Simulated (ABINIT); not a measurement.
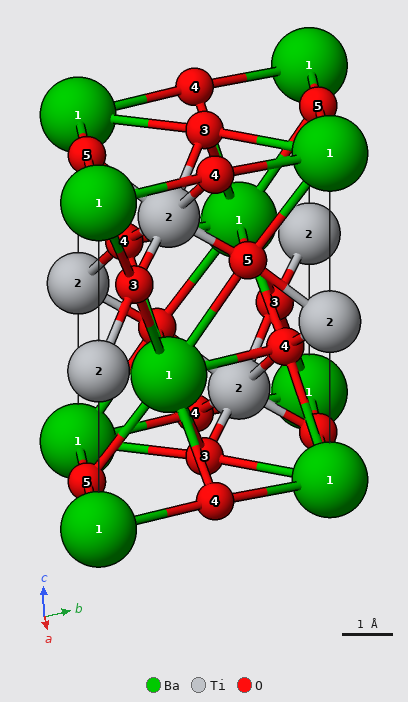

**Figure 1.** The structure as given in the input (ball-and-stick view of the cell 3 times as large as that of the calculation, set on its symmetry axes, seen at an oblique angle; atoms are numbered from 1 in the order of the input). An atom can appear more than once, as a periodic image.

Run report: BaTiO₃, dielectric calculation (part 1 of 3)

- system: BaTiO₃ (R3m, 5 atoms in the cell)
- method: Kohn-Sham DFT of a periodic cell, LDA, PseudoDojo NC SR LDA v0.4.1 standard, no spin polarisation (ABINIT 10.8.3)

The structure derives from an entry of the Crystallography Open Database.

The input:
```
# Datasets
ndtset 3

# Pseudopotentials
pp_dirpath "./"
pseudos "Ba.upf, Ti.upf, O.upf"

# Structure
acell 4.0042 4.0042 4.0042 Angstrom
rprim
     0.7061002468     0.4076671676     0.5789904333
    -0.7061002468     0.4076671676     0.5789904333
     0.0000000000    -0.8153343352     0.5789904333
ntypat 3
znucl 56 22 8
natom 5
typat 1 2 3 3 3
xred
            0.0            0.0            0.0
   0.4845000000   0.4845000000   0.4845000000
   0.5086000000   0.0175000000   0.5086000000
   0.0175000000   0.5086000000   0.5086000000
   0.5086000000   0.5086000000   0.0175000000

# Plane-wave basis
ecut 35.0

# k points
ngkpt 4 4 4
nshiftk 1
shiftk 0.0 0.0 0.0

# Exchange and correlation
ixc 7

# Bands and occupations
nband 20
occopt 1

# SCF cycle
nstep 80
diemac 6.0

# Output
prteig 0
prtebands 0
prtwf 0
prtden 0
prtpot 0

# Dataset 1: ground state
kptopt1 1
tolvrs1 1.0e-15
prtwf1 1

# Dataset 2: derivatives of the wave functions by k
iscf2 -3
rfelfd2 2
rfdir2 1 1 1
getwfk2 1
kptopt2 2
nqpt2 1
qpt2 0.0 0.0 0.0
tolwfr2 1.0e-18
prtwf2 1

# Dataset 3: response at q = 0 to electric field
rfelfd3 3
rfdir3 1 1 1
getwfk3 1
getddk3 2
kptopt3 2
nqpt3 1
qpt3 0.0 0.0 0.0
tolvrs3 1.0e-8
```

File mrgddb.in:
```
merged_DDB
BaTiO3
2
runo_DS1_DDB
runo_DS3_DDB
```

File anaddb.abi:
```
ddb_filepath "merged_DDB"
output_file "anaddb.abo"
outdata_prefix "ana"
asr 2
chneut 1
dipdip 1
dieflag 2
enunit 0
```

Machine: 1 thread of Arm Neoverse V2, 24 GiB of memory available, shared host.

Run as:
```bash
abinit run.abi > log 2>&1
mrgddb < mrgddb.in > mrgddb.log 2>&1
anaddb anaddb.abi > anaddb.log 2>&1
```

The program's output:
```
.Version 10.8.3 of ABINIT
 DATASET    1 : space group R3 m (#160); Bravais hR (rhombohedral)
================================================================================
 Values of the parameters that define the memory need for DATASET  1.
     intxc =       0    ionmov =       0      iscf =       7    lmnmax =       6
     lnmax =       6     mgfft =      45  mpssoang =       3    mqgrid =    3001
     natom =       5  nloc_mem =       1    nspden =       1   nspinor =       1
    nsppol =       1      nsym =       6    n1xccc =    2501    ntypat =       3
    occopt =       1   xclevel =       1
       mpw =        4311          nfft =       91125          nkpt =          13
================================================================================
================================================================================

 DATASET    2 : space group R3 m (#160); Bravais hR (rhombohedral)
================================================================================
 Values of the parameters that define the memory need for DATASET  2 (RF).
     intxc =       0      iscf =      -3    lmnmax =       6     lnmax =       6
     mgfft =      45  mpssoang =       3    mqgrid =    3001     natom =       5
  nloc_mem =       1    nspden =       1   nspinor =       1    nsppol =       1
      nsym =       6    n1xccc =    2501    ntypat =       3    occopt =       1
   xclevel =       1
      nfft =       91125          nkpt =          36
================================================================================
================================================================================

 DATASET    3 : space group R3 m (#160); Bravais hR (rhombohedral)
================================================================================
 Values of the parameters that define the memory need for DATASET  3 (RF).
     intxc =       0      iscf =       7    lmnmax =       6     lnmax =       6
     mgfft =      45  mpssoang =       3    mqgrid =    3001     natom =       5
  nloc_mem =       1    nspden =       1   nspinor =       1    nsppol =       1
      nsym =       6    n1xccc =    2501    ntypat =       3    occopt =       1
   xclevel =       1
      nfft =       91125          nkpt =          36
================================================================================
================================================================================

--------------------------------------------------------------------------------
------------- Echo of variables that govern the present computation ------------
--------------------------------------------------------------------------------
 -outvars: echo values of preprocessed input variables --------
            acell      7.5668413534E+00  7.5668413534E+00  7.5668413534E+00 Bohr
              amu      1.37327000E+02  4.78800000E+01  1.59994000E+01
           diemac      6.00000000E+00
             ecut      3.50000000E+01 Hartree
           getddk1          0
           getddk2          0
           getddk3          2
           getwfk1          0
           getwfk2          1
           getwfk3          1
             iscf1          7
             iscf2         -3
             iscf3          7
              ixc           7
           jdtset        1    2    3
           kptopt1          1
           kptopt2          2
           kptopt3          2
         kptrlatt        4    0    0      0    4    0      0    0    4
          kptrlen      3.02673654E+01
            natom           5
            nband1         20
            nband2         20
            nband3         20
           ndtset           3
            ngfft          45      45      45
             nkpt1         13
             nkpt2         36
             nkpt3         36
             nqpt1          0
             nqpt2          1
             nqpt3          1
            nstep          80
             nsym           6
           ntypat           3
        optdriver1          0
        optdriver2          1
        optdriver3          1
           prtden           0
        prtebands           0
           prteig           0
            prtwf1          1
            prtwf2          1
            prtwf3          0
           rfelfd1          0
           rfelfd2          2
           rfelfd3          3
            rprim      7.0610024680E-01  4.0766716760E-01  5.7899043330E-01
                      -7.0610024680E-01  4.0766716760E-01  5.7899043330E-01
                       0.0000000000E+00 -8.1533433520E-01  5.7899043330E-01
          spgroup         160
           tolvrs1     1.00000000E-15
           tolvrs2     0.00000000E+00
           tolvrs3     1.00000000E-08
           tolwfr1     0.00000000E+00
           tolwfr2     1.00000000E-18
           tolwfr3     0.00000000E+00
            typat      1  2  3  3  3
           xangst      0.0000000000E+00  0.0000000000E+00  0.0000000000E+00
                       3.9801939823E-17 -3.9420468885E-17  3.3697849421E+00
                       1.3885197413E+00 -8.0166224649E-01  2.3988417472E+00
                      -1.3885197413E+00 -8.0166224649E-01  2.3988417472E+00
                      -4.9713137928E-17  1.6033244930E+00  2.3988417472E+00
            xcart      0.0000000000E+00  0.0000000000E+00  0.0000000000E+00
                       7.5214765545E-17 -7.4493889947E-17  6.3679706438E+00
                       2.6239220315E+00 -1.5149220913E+00  4.5331539217E+00
                      -2.6239220315E+00 -1.5149220913E+00  4.5331539217E+00
                      -9.3944215542E-17  3.0298441827E+00  4.5331539217E+00
             xred      0.0000000000E+00  0.0000000000E+00  0.0000000000E+00
                       4.8450000000E-01  4.8450000000E-01  4.8450000000E-01
                       5.0860000000E-01  1.7500000000E-02  5.0860000000E-01
                       1.7500000000E-02  5.0860000000E-01  5.0860000000E-01
                       5.0860000000E-01  5.0860000000E-01  1.7500000000E-02
            znucl       56.00000   22.00000    8.00000

================================================================================

 chkinp: Checking input parameters for consistency, jdtset=   1.

 chkinp: Checking input parameters for consistency, jdtset=   2.

 chkinp: Checking input parameters for consistency, jdtset=   3.

================================================================================
== DATASET  1 ==================================================================

--- !DatasetInfo
iteration_state: {dtset: 1, }
dimensions: {natom: 5, nkpt: 13, mband: 20, nsppol: 1, nspinor: 1, nspden: 1, mpw: 4311, }
cutoff_energies: {ecut:  35.0, pawecutdg:  -1.0, }
electrons: {nelect:   4.00000000E+01, charge:   0.00000000E+00, occopt:   1.00000000E+00, tsmear:   1.00000000E-02, }
meta: {optdriver: 0, ionmov: 0, optcell: 0, iscf: 7, paral_kgb: 0, }
...

 Exchange-correlation functional for the present dataset will be:
  LDA: Perdew-Wang 92 LSD fit to Ceperley-Alder data - ixc=7
  J.P.Perdew and Y.Wang, PRB 45, 13244 (1992)

 Real(R)+Recip(G) space primitive vectors, cartesian coordinates (Bohr,Bohr^-1):
 R(1)=  5.3429485  3.0847528  4.3811288  G(1)=  0.0935813  0.0540292  0.0760839
 R(2)= -5.3429485  3.0847528  4.3811288  G(2)= -0.0935813  0.0540292  0.0760839
 R(3)=  0.0000000 -6.1695056  4.3811288  G(3)=  0.0000000 -0.1080584  0.0760839
 Unit cell volume ucvol=  4.3325005E+02 bohr^3
 Angles (23,13,12)=  8.98370000E+01  8.98370000E+01  8.98370000E+01 degrees

 getcut: wavevector=  0.0000  0.0000  0.0000  ngfft=  45  45  45
         ecut(hartree)=     35.000   => boxcut(ratio)=   2.18345

--- Pseudopotential description ------------------------------------------------
- pspini: atom type   1  psp file is ./Ba.upf
  56.00000  10.00000  180309                  znucl, zion, pspdat
12 -1012 2 -1 1912                            pspcod,pspxc,lmax,lloc,mmax
     nproj     2     2     2

- pspini: atom type   2  psp file is ./Ti.upf
  22.00000  12.00000  180309                  znucl, zion, pspdat
12 -1012 2 -1 1568                            pspcod,pspxc,lmax,lloc,mmax
     nproj     2     2     2

- pspini: atom type   3  psp file is ./O.upf
   8.00000   6.00000  201201                  znucl, zion, pspdat
12 -1012 2 -1 926                             pspcod,pspxc,lmax,lloc,mmax
     nproj     2     2     1

   2.38488445E+03                                ecore*ucvol(ha*bohr**3)
--------------------------------------------------------------------------------

================================================================================

--- !BeginCycle
iteration_state: {dtset: 1, }
solver: {iscf: 7, nstep: 80, nline: 4, wfoptalg: 0, }
tolerances: {tolvrs: 1.00E-15, }
...

     iter   Etot(hartree)      deltaE(h)  residm     vres2
 ETOT  1  -136.78519389171    -1.368E+02 2.330E-01 1.288E+03
 ETOT  2  -134.07347187863     2.712E+00 4.701E-02 1.266E+04
 ETOT  3  -137.33802812580    -3.265E+00 6.338E-02 1.821E+02
 ETOT  4  -137.35677313784    -1.875E-02 8.353E-03 1.408E+02
 ETOT  5  -137.39186935159    -3.510E-02 9.654E-04 1.745E+01
 ETOT  6  -137.39410428464    -2.235E-03 3.139E-04 5.809E+00
 ETOT  7  -137.39535974245    -1.255E-03 6.221E-05 3.589E-01
 ETOT  8  -137.39548606921    -1.263E-04 2.118E-05 4.243E-02
 ETOT  9  -137.39550157690    -1.551E-05 3.827E-06 3.455E-03
 ETOT 10  -137.39550266078    -1.084E-06 1.583E-06 1.337E-03
 ETOT 11  -137.39550295240    -2.916E-07 2.570E-07 6.128E-04
 ETOT 12  -137.39550307249    -1.201E-07 1.441E-07 5.790E-05
 ETOT 13  -137.39550309308    -2.059E-08 2.553E-08 5.505E-06
 ETOT 14  -137.39550309805    -4.966E-09 1.349E-08 2.454E-06
 ETOT 15  -137.39550309962    -1.570E-09 2.456E-09 6.177E-07
 ETOT 16  -137.39550310011    -4.877E-10 1.298E-09 2.912E-09
 ETOT 17  -137.39550310019    -8.606E-11 2.436E-10 1.260E-08
 ETOT 18  -137.39550310022    -2.410E-11 1.276E-10 5.968E-09
 ETOT 19  -137.39550310022    -8.498E-12 2.386E-11 4.658E-10
 ETOT 20  -137.39550310023    -4.576E-12 1.258E-11 3.226E-11
 ETOT 21  -137.39550310023     1.904E-12 2.197E-12 4.292E-11
 ETOT 22  -137.39550310023     8.527E-14 1.013E-12 7.378E-12
 ETOT 23  -137.39550310023     3.979E-13 2.074E-13 3.121E-12
 ETOT 24  -137.39550310023    -1.052E-12 7.514E-14 1.023E-12
 ETOT 25  -137.39550310023     1.990E-13 2.158E-14 3.235E-13
 ETOT 26  -137.39550310023    -8.242E-13 6.643E-15 8.401E-14
 ETOT 27  -137.39550310023     1.705E-12 2.250E-15 7.422E-14
 ETOT 28  -137.39550310023    -4.349E-12 6.619E-16 4.594E-14
 ETOT 29  -137.39550310023    -1.251E-12 2.372E-16 2.850E-14
 ETOT 30  -137.39550310023     6.480E-12 7.235E-17 2.076E-14
 ETOT 31  -137.39550310023    -5.627E-12 2.512E-17 3.345E-15
 ETOT 32  -137.39550310023     1.847E-12 7.922E-18 1.245E-16

 At SCF step   32       vres2   =  1.24E-16 < tolvrs=  1.00E-15 =>converged.

 Cartesian components of stress tensor (hartree/bohr^3)
  sigma(1 1)=  2.42620498E-04  sigma(3 2)=  0.00000000E+00
  sigma(2 2)=  2.42620496E-04  sigma(3 1)=  0.00000000E+00
  sigma(3 3)=  2.44770679E-04  sigma(2 1)=  0.00000000E+00

--- !ResultsGS
iteration_state: {dtset: 1, }
comment   : Summary of ground state results
lattice_vectors:
- [  5.3429485,   3.0847528,   4.3811288, ]
- [ -5.3429485,   3.0847528,   4.3811288, ]
- [  0.0000000,  -6.1695056,   4.3811288, ]
lattice_lengths: [   7.56684,    7.56684,    7.56684, ]
lattice_angles: [ 89.837,  89.837,  89.837, ] # degrees, (23, 13, 12)
lattice_volume:   4.3325005E+02
convergence: {deltae:  1.847E-12, res2:  1.245E-16, residm:  7.922E-18, diffor: null, }
etotal    :  -1.37395503E+02
entropy   :   0.00000000E+00
fermie    :   2.27963138E-01
cartesian_stress_tensor: # hartree/bohr^3
- [  2.42620498E-04,   0.00000000E+00,   0.00000000E+00, ]
- [  0.00000000E+00,   2.42620496E-04,   0.00000000E+00, ]
- [  0.00000000E+00,   0.00000000E+00,   2.44770679E-04, ]
pressure_GPa:  -7.1592E+00
xred      :
- [  0.0000E+00,   0.0000E+00,   0.0000E+00, Ba]
- [  4.8450E-01,   4.8450E-01,   4.8450E-01, Ti]
- [  5.0860E-01,   1.7500E-02,   5.0860E-01,  O]
- [  1.7500E-02,   5.0860E-01,   5.0860E-01,  O]
- [  5.0860E-01,   5.0860E-01,   1.7500E-02,  O]
cartesian_forces: # hartree/bohr
- [  3.39387733E-21,   1.07131051E-19,  -3.12800720E-03, ]
- [ -3.43496840E-20,   8.51878734E-21,  -1.26076726E-03, ]
- [ -2.40875602E-04,   1.39069593E-04,   1.46292482E-03, ]
- [  2.40875602E-04,   1.39069593E-04,   1.46292482E-03, ]
- [ -1.84806481E-20,  -2.78139187E-04,   1.46292482E-03, ]
force_length_stats: {min:   1.26076726E-03, max:   3.12800720E-03, mean:   1.77123335E-03, }
...

 Integrated electronic density in atomic spheres:
 ------------------------------------------------
 Atom  Sphere_radius  Integrated_density
    1        2.00000          5.27721432
    2        2.00000          9.46031228
    3        2.00000          6.19694000
    4        2.00000          6.19694000
    5        2.00000          6.19694000
================================================================================

 ----iterations are completed or convergence reached----
```
